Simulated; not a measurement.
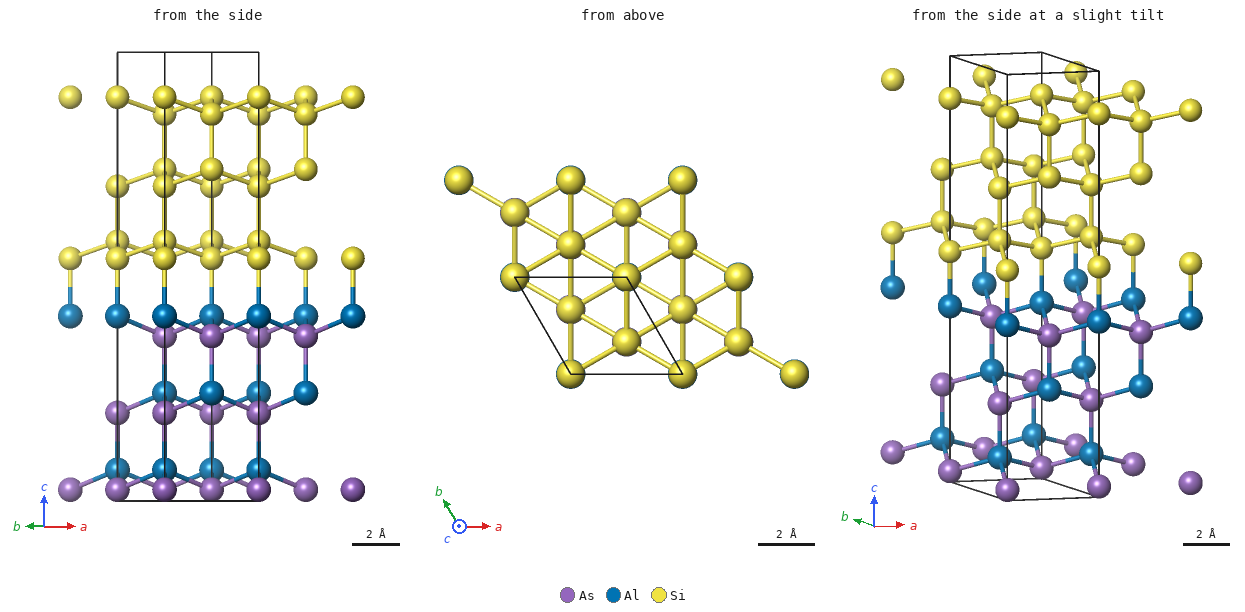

A ball-and-stick picture of a periodic stack of two materials, seen from the side, from above and from the side at a slight tilt; the box is the simulation cell in a reduced setting, and 2×2 cells are drawn in the plane (a layer on the cell's face shows at both ends).

Which materials form the stack, and in what orientation?

Answer. AlAs (1 1 1) (F-43m, 6 atoms) and Si (1 1 1) (Fd-3m, 6 atoms).

Give the in-plane cell and the period of the stack.

Answer. The in-plane vectors are 4.05 and 4.05 Å long, those of AlAs, to which Si is strained; the stack repeats after 19.3 Å.

The atoms and the stacking vector were relaxed with DFT PBE, scalar-relativistic, plane waves, PAW, the in-plane cell held. The two parents, named as they started, are listed structures, not always the stable forms, and thin layers can change their stacking on relaxation.

Time and hardware: the PBE cell relaxation behind this (12 atoms in its input) took 10 min of wall time on one thread of Intel Xeon at 2.5 GHz (Skylake/Cascade Lake), with a peak memory of 0.85 GiB. The host was shared, so the time is rough. The program was a development build.
